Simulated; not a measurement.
CeCo2Ge2

Input

```
crystal:
  lattice:
    - [-2.0579230087, 2.0579230087, 4.7802088294]
    - [2.0579230087, -2.0579230087, 4.7802088294]
    - [2.0579230087, 2.0579230087, -4.7802088294]
  atoms:
    - { symbol: Ce, position: [0.0, 0.0, 0.0], spin: 1.0 }
    - { symbol: Ge, position: [0.36361804, 0.36361804, 0.0] }
    - { symbol: Ge, position: [0.63638196, 0.63638196, 0.0] }
    - { symbol: Co, position: [0.25, 0.75, 0.5], spin: 2.0 }
    - { symbol: Co, position: [0.75, 0.25, 0.5], spin: 2.0 }
hamiltonian:
  xc: pbe
  pseudopotentials: { kind: paw }
magnetization:
  spin_polarized: true
kpoints:
  mp_grid: { grid: [9, 9, 9] }
scf:
  occupations: { method: fermi_dirac, width: 0.05 }
output:
  forces: true
  stress: true
  eigenvalues: true
  write_density: true
  write_potential: true
  elf: true
  volumetric_format: npy
```

Launched as:

```sh
dft run input.yaml --threads 2 --pin off --max-ram 5120MiB --backend cpu --events-out ev --progress --plain --runs-dir out
```

Below, planes, directions and counts refer to the conventional cell (a = 4.12 Å, b = 4.12 Å, c = 9.56 Å, α = 90.00°, β = 90.00°, γ = 90.00°).

Space group I4/mmm; a structure from a database of computed crystals, not necessarily the ambient phase; computed pressure about 4 GPa in this cell; the SCF solution may not be the lowest one; no Hubbard U on the f states and no spin–orbit coupling; the program warned that a starting moment wasn't kept; spin-polarised.

These are results of an electronic-structure code Kohn-Sham DFT of a periodic cell, PBE, built-in PAW, not measurements.

In a PAW calculation such maps are meaningful between the atoms, not at the nuclei.

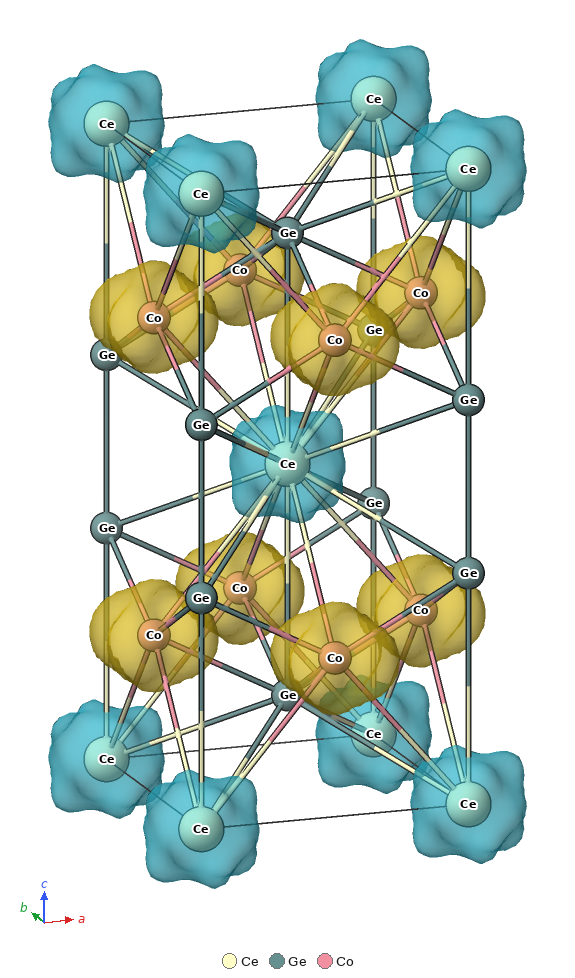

Figure 1. Isosurfaces of the spin density at +0.04 (yellow) and −0.04 e/Å³ (cyan), seen slightly off an axis. Sticks mark near contacts.

Describe the spin distribution.

The spin density sits on Ce: −0.5 μB (×2); Co: +0.7 μB (×4) in one cell of 10 atoms: ferrimagnetic (opposed moments on unlike sites) in this solution. The cell of the calculation (5 atoms) carries 0.7 μB of net spin moment.

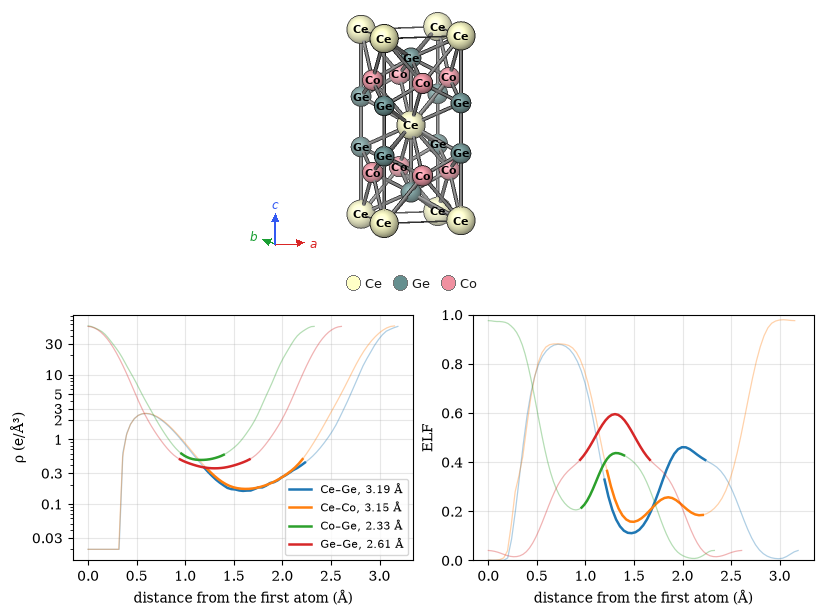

Figure 2. Valence pseudo-density and electron localisation function along straight lines between neighbouring atoms. Thin, pale parts lie inside the atomic spheres. The structure is drawn too.

What can be read from the curves?

Ce–Ge (3.19 Å): ρ is about 0.16 e/Å³ halfway; the ELF is about 0.15 at the midpoint: no shared electron pair shows on this line.
Ce–Co (3.15 Å): ρ is about 0.17 e/Å³ halfway; the ELF is about 0.15 at the midpoint; no localised pair shows between them.
Co–Ge (2.33 Å): the density is about 0.48 e/Å³ at the midpoint; the ELF is about 0.35 at the midpoint.
Ge–Ge (2.61 Å): ρ at the midpoint is about 0.36 e/Å³; the ELF reaches about 0.60 near the midpoint.

Time and hardware: the PBE single point behind this (5 atoms in its input) needed 74 s on 2 threads of Arm Neoverse V2, with a peak memory of 0.89 GiB. The host was shared with other jobs. The program was a development build.
